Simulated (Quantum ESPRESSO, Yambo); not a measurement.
# Quasiparticle gap of ZrS2 (P-3m1) in Yambo, part 3 of 3

Aim: the G0W0 gap of ZrS2 (P-3m1) on PBE with spin-orbit coupling, step by step.

Quantum ESPRESSO 7.5 and Yambo 5.3.0; PBE and many-body steps on it, plane waves. Known limits of the many-body steps: not at the basis limit.

So far. Step 3 (Bands along the symmetry lines): The gap is 1.020 eV, −0.024 eV from the run before at this level. Step 4 (Empty states on the mesh, 6×6×4 mesh, 196 bands): On this mesh the gap is 1.045 eV.

## (6) Screening and self-energy, 6×6×4 mesh, 196 bands, screening to 108.8 eV

Now the one-shot GW correction: screening in the RPA, then the self-energy of the levels asked for.

This step: G0W0 on PBE with spin-orbit coupling, plane waves, norm-conserving pseudopotentials.

gw4.in reads:

```
HF_and_locXC
gw0
dyson
ppa
em1d
rim_cut
RandQpts= 1000000
RandGvec= 1 RL
EXXRLvcs= 58 Ry
VXCRLvcs= 232 Ry
Chimod= "HARTREE"
% BndsRnXp
 1 | 196 |
%
NGsBlkXp= 8 Ry
% LongDrXp
 1 | 1 | 1 |
%
% GbndRnge
 1 | 196 |
%
DysSolver= "n"
ExtendOut
PPAPntXp= 27.21138 eV
% QPkrange
 1 | 1 | 21 | 28 |
 12 | 12 | 21 | 28 |
%
```

On the command line:

```sh
$ OMP_NUM_THREADS=1 mpirun -n 4 yambo -F gw4.in -J gw4 -C gw4 > gw4.log
```

The log of the run:

```text
 Yambo, version 5.3.0

 [02] CORE Variables Setup
 =========================

  [... cell, symmetries and grids as in the set-up ...]

  [02.05] Energies & Occupations
  ==============================

  [X] === General ===
  [X] Electronic Temperature                        :  0.000000  0.000000 [eV K]
  [X] Bosonic    Temperature                        :  0.000000  0.000000 [eV K]
  [X] Finite Temperature mode                       : no
  [X] El. density                                   :  0.33666E+24 [cm-3]
  [X] Fermi Level                                   :  6.468583 [eV]

  [X] === Gaps and Widths ===
  [X] Conduction Band Min                           :  1.044785 [eV]
  [X] Valence Band Max                              :  0.000000 [eV]
  [X] Filled Bands                                  :  24
  [X] Empty Bands                                   :   25  196
  [X] Direct Gap                                    :  1.599761 [eV]
  [X] Direct Gap localized at k                     :  1
  [X] Indirect Gap                                  :  1.044785 [eV]
  [X] Indirect Gap between kpts                     :   1  12
  [X] Last valence band width                       :  1.723314 [eV]
  [X] 1st conduction band width                     :  1.262790 [eV]

 [03] Transferred momenta grid and indexing
 ==========================================

 IBZ Q-points                                      :  24
 BZ  Q-points                                      :  144

 K/Q-points units:
 rlu = crystal or reduced units; cc = cartesian coordinates; iku = interal k-units

 Q [ 1]         [rlu]:  0.000000  0.000000  0.000000
 Q [ 2]         [rlu]:  0.000000  0.000000  0.250000
 Q [ 3]         [rlu]:  0.000000  0.000000 -0.500000
 Q [ 4]         [rlu]: -0.94945E-18  0.16667       0.0000
 Q [ 5]         [rlu]: -0.94945E-18  0.16667      0.25000
 Q [ 6]         [rlu]: -0.94945E-18  0.16667     -0.50000
 Q [ 7]         [rlu]: -0.18989E-17  0.33333       0.0000
 Q [ 8]         [rlu]: -0.18989E-17  0.33333      0.25000
 Q [ 9]         [rlu]: -0.18989E-17  0.33333     -0.50000
 Q [10]         [rlu]:  0.28483E-17 -0.50000       0.0000
     [... 12 further rows ...]
 Q [23]         [rlu]: -0.18989E-17  0.33333     -0.25000
 Q [24]         [rlu]: -0.166667  0.500000 -0.250000

 [04] Coloumb potential Random Integration (RIM)
 ===============================================

  [04.01] RIM initialization
  ==========================

  * Diagonal components only detected *

  8 x (sBL volume)        :  0.028645 [a.u.]
  sBZ random points       :  1000000
  Points outside the sBZ  :   7980387
  RL volume               :  0.515608 [a.u.]
  Integrated volume       :  0.516875 [a.u.]

  [04.02] RIM integrals
  =====================

  Gamma point sphere radius             :  0.055501 [a.u.]
  Points outside the sphere             :   800066
  [Int_sBZ(q=0) 1/q^2]*(Vol_sBZ)^(-1/3) =:  7.696735
                                 should be <:  7.795600

  Summary of Coulomb integrals for non-metallic bands |Q|[au] RIM/Bare

  Q [1] 0.100000E-4 0.987318 * Q [2] 0.137596 0.989928
  Q [4] 0.173344 1.086767 * Q [5] 0.221317 1.046913
  Q [22] 0.221317 1.047704 * Q [3] 0.275193 1.007135
  Q [13] 0.300241 1.031243 * Q [6] 0.325237 1.014072
  Q [14] 0.330269 1.023796 * Q [7] 0.346689 1.023817
  Q [23] 0.372996 1.019603 * Q [8] 0.372996 1.019297
  Q [15] 0.407279 1.013266 * Q [9] 0.442633 1.012208
  Q [16] 0.458626 1.014626 * Q [24] 0.478822 1.013115
  Q [17] 0.478822 1.012910 * Q [10] 0.520033 1.012294
  Q [18] 0.534854 1.009849 * Q [11] 0.537929 1.011170
  Q [12] 0.588359 1.009100 * Q [19] 0.600483 1.009522
  Q [20] 0.616046 1.008866 * Q [21] 0.660538 1.007649

 [05] Dipoles
 ============

  [05.01] Setup: observables and procedures
  =========================================

  [WARNING] [x,Vnl] slows the Dipoles computation. To neglect it rename the ns.kb_pp file

 [06] Dynamic Dielectric Matrix (PPA)
 ====================================

 [WR./gw4//ndb.pp]---------------------------------------------------------------
  Brillouin Zone Q/K grids (IBZ/BZ)                :   24  144   24  144
  RL vectors                                       :   4559 [WF]
  Coulomb cutoff potential                         : none
  Electronic Temperature                           :  0.000000 [K]
  Bosonic    Temperature                           :  0.000000 [K]
  PPA    diel. fun.  energies                      : Perdew, Burke & Ernzerhof(X)+Perdew, Burke & Ernzerhof(C)
  wavefunctions                                    : Perdew, Burke & Ernzerhof(X)+Perdew, Burke & Ernzerhof(C)
  Global Gauge                                     : length
  X matrix size                                    :  197
  X band range                                     :    1  196
  X e/h energy range                               : -1.000000 -1.000000 [eV]
  X Time ordering                                  : R
  X Hxc Kernel                                     : HARTREE
  X Drude frequency                                :  0.000000  0.000000
  X poles                                          :  100.0000 [o/o]
  RL vectors in the sum                            :   4559
  [r,Vnl] included                                 : yes
  Field direction                                  :  0.577350E-5  0.577350E-5  0.577350E-5
  BZ energy Double Grid                            : no
  BZ energy DbGd points                            : 0
  BZ Q point size factor                           : -1.000000
  X Optical Averaged directions                    : none

 [07] Local Exchange-Correlation + Non-Local Fock
 ================================================

 [VXC] Plane waves :  28651
 [EXS] Plane waves :   3657

 QP @ state[ 1 ] K range:  1  1
 QP @ state[ 1 ] b range:  21  28
 QP @ state[ 2 ] K range:  12  12
 QP @ state[ 2 ] b range:  21  28

 [xc] Functional : Perdew, Burke & Ernzerhof(X)+Perdew, Burke & Ernzerhof(C)
 [xc] LIBXC used to calculate xc functional
  PP Number of Atomic Species                      :  2
  NLCC RL compoments                               :  28651
  PP Number of Atomic Species                      :  2
  NLCC RL compoments                               :  28651

 [xc] E_xc :  -10.44421 [Ha]
      E_xc :  -20.88843 [Ry]

  Local XC kind (lXC) : Perdew, Burke & Ernzerhof(X)+Perdew, Burke & Ernzerhof(C)
  Non-Local XC kind (nlXC) : Hartree-Fock

  Corrections @ K [1] :  [eV]
 <21|nlXC|21> = -15.85529 -0.22394E-17 <21|lXC|21> = -13.58004 -0.247188E-7
 <22|nlXC|22> = -15.85529  0.87526E-17 <22|lXC|22> = -13.58004  0.247188E-7
 <23|nlXC|23> = -15.70764  0.20111E-17 <23|lXC|23> = -13.31720 -0.170448E-7
 <24|nlXC|24> = -15.70764  0.53497E-18 <24|lXC|24> = -13.31720  0.170453E-7
 <25|nlXC|25> = -8.626257 -0.60050E-18 <25|lXC|25> = -14.00368  0.193109E-8
 <26|nlXC|26> = -8.626257  0.21200E-17 <26|lXC|26> = -14.00368 -0.193176E-8
 <27|nlXC|27> = -8.603717  0.12876E-18 <27|lXC|27> = -14.00879  0.256931E-7
 <28|nlXC|28> = -8.603718  0.90184E-18 <28|lXC|28> = -14.00879 -0.256931E-7

  Corrections @ K [12] :  [eV]
 <21|nlXC|21> = -16.12282  0.29835E-17 <21|lXC|21> = -13.25909 -0.798426E-8
 <22|nlXC|22> = -16.12282 -0.67507E-17 <22|lXC|22> = -13.25909  0.798388E-8
 <23|nlXC|23> = -15.89147  0.10344E-16 <23|lXC|23> = -13.11300 -0.868308E-8
 <24|nlXC|24> = -15.89147 -0.17575E-16 <24|lXC|24> = -13.11300  0.867788E-8
 <25|nlXC|25> = -8.304651  0.13177E-18 <25|lXC|25> = -12.89961  0.169782E-7
 <26|nlXC|26> = -8.304651 -0.13296E-17 <26|lXC|26> = -12.89961 -0.170239E-7
 <27|nlXC|27> = -8.705553 -0.54022E-18 <27|lXC|27> = -15.29803  0.276723E-7
 <28|nlXC|28> = -8.705553 -0.44950E-19 <28|lXC|28> = -15.29803 -0.276758E-7

 [08] Dyson equation: Newton solver
 ==================================

  [08.01] G0W0 (W PPA)
  ====================

  [  GW  ] Bands range     :    1  196
  [GW/PPA] G damping       :  0.100000 [eV]

  QP @ state[ 1 ] K range:  1  1
  QP @ state[ 1 ] b range:  21  28
  QP @ state[ 2 ] K range:  12  12
  QP @ state[ 2 ] b range:  21  28

   Sc/G bands                                       :    1  196
   Sc/G damping                                     :  0.100000 ev
   Sc bands terminator                              : no
   Sx RL components                                 :   3657

   QP @ state[ 1 ] K range                          :  1  1
   QP @ state[ 1 ] b range                          :  21  28
   QP @ state[ 2 ] K range                          :  12  12
   QP @ state[ 2 ] b range                          :  21  28
   GF energies kind                                 : Perdew, Burke & Ernzerhof(X)+Perdew, Burke & Ernzerhof(C)
   GF WF`s kind                                     : Perdew, Burke & Ernzerhof(X)+Perdew, Burke & Ernzerhof(C)
   Xs energies kind                                 : Perdew, Burke & Ernzerhof(X)+Perdew, Burke & Ernzerhof(C)
   Xs WF`s kind                                     : Perdew, Burke & Ernzerhof(X)+Perdew, Burke & Ernzerhof(C)

 [11] Game Over & Game summary
```

Numbers from this step:

```
G0W0 gap on the points computed              : 2.084 eV
starting gap on the mesh                     : 1.045 eV
k of the valence top                         : 0, 0, 0
k of the conduction bottom                   : 0, -0.5, -0.5
least direct G0W0 gap on the computed points : 2.842 eV
Z at the valence top                         : 0.7748
Z at the conduction bottom                   : 0.7903
```

The gap on the mesh goes from 1.04 eV to 2.08 eV, a correction of +1.04 eV.

Limits: finite bands, cutoff and mesh. v1 is the top filled band, c1 the lowest empty one. Levels before and after the correction, in eV, zero at the valence-band top of each column:

|  | conduction bottom | valence top |
| --- | --- | --- |
| Kohn-Sham | 1.04 | 0.00 |
| G0W0 | 2.08 | 0.00 |

|  | level | energy (eV) |
| --- | --- | --- |
| Kohn-Sham | Γ v3 | -0.023 |
| Kohn-Sham | Γ v2-v1 | 0.000 |
| Kohn-Sham | Γ c1-c2 | 1.600 |
| Kohn-Sham | Γ c3 | 1.605 |
| Kohn-Sham | (0 -0.5 -0.5) v3 | -0.968 |
| Kohn-Sham | (0 -0.5 -0.5) v2-v1 | -0.759 |
| Kohn-Sham | (0 -0.5 -0.5) c1-c2 | 1.045 |
| Kohn-Sham | (0 -0.5 -0.5) c3 | 3.244 |
| G0W0 | Γ v3 | -0.002 |
| G0W0 | Γ v2-v1 | 0.000 |
| G0W0 | Γ c1-c2 | 2.842 |
| G0W0 | Γ c3 | 2.850 |
| G0W0 | (0 -0.5 -0.5) v3 | -1.037 |
| G0W0 | (0 -0.5 -0.5) v2-v1 | -0.817 |
| G0W0 | (0 -0.5 -0.5) c1-c2 | 2.084 |
| G0W0 | (0 -0.5 -0.5) c3 | 4.688 |

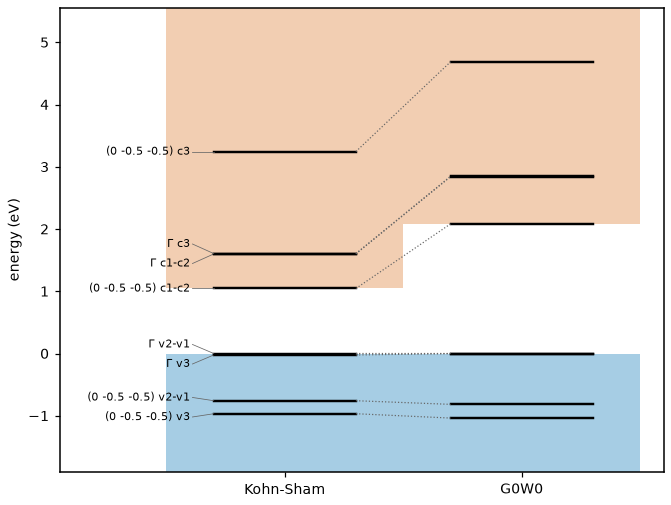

Levels before and after the correction. Shaded: valence and conduction bands.

## (7) Where the time went

Times are wall times on the hardware named with each run, good to a factor of about two.

| step | time | memory (GiB) |
| --- | --- | --- |
| ground state | 22 s | 0.53 |
| bands along the symmetry lines | 21 s | 0.37 |
| empty states on the mesh | 54 s | 0.74 |

## (8) Results

```json
{"PBE gap": "1.02 eV, indirect", "G0W0 gap on the mesh": "2.08 eV", "G0W0 gap over the zone (rigid shift)": "2.06 eV", "GW settings": "6×6×4 mesh, 196 bands, screening to 108.8 eV, Godby-Needs plasmon pole", "known limits": "not at the basis limit"}
```

In words: G0W0 moves the gap on the mesh from 1.04 eV to 2.08 eV (+1.04 eV), with Z of 0.77 and 0.79 at the edges. The mesh misses the band edges by 0.02 eV in all; a rigid shift gives 2.06 eV for the zone. Only 2 of the mesh's irreducible points were corrected, so a valley elsewhere could overtake. The dearest step here is «screening and self-energy». Against experiment, by G0W0@PBE: the gap of 2.06 eV lies +0.38 eV from the measured 1.68 eV (indirect, quoted 2022). The calculation has static nuclei and no excitons; a measured gap holds zero-point and thermal motion, which mostly lowers it. Bands and cutoff are finite, so the gap is not at the basis limit. The miss can reach some tenths of an eV and take either sign; the mesh is an error of its own. In the G0W0 run levels were corrected at 2 k points alone, so a gap called «on the mesh» is the least over those, and an edge elsewhere would be missed.

[Paths, hosts, dates, memory and timing lines, banners, echoed tables and standing remarks are left out of the program output.]

[Logs are printed without paths, hosts, clocks, repeated set-up lines and the standing remarks that a program may print on its own settings, such as how far it seeks lower states.]

[Runs of the session that timed out or met a known fault of the program may be left out.]

[Hosts, paths, dates, database ids (printed as entryN), source tags and the programs' standing remarks are cut or masked in the printed files.]
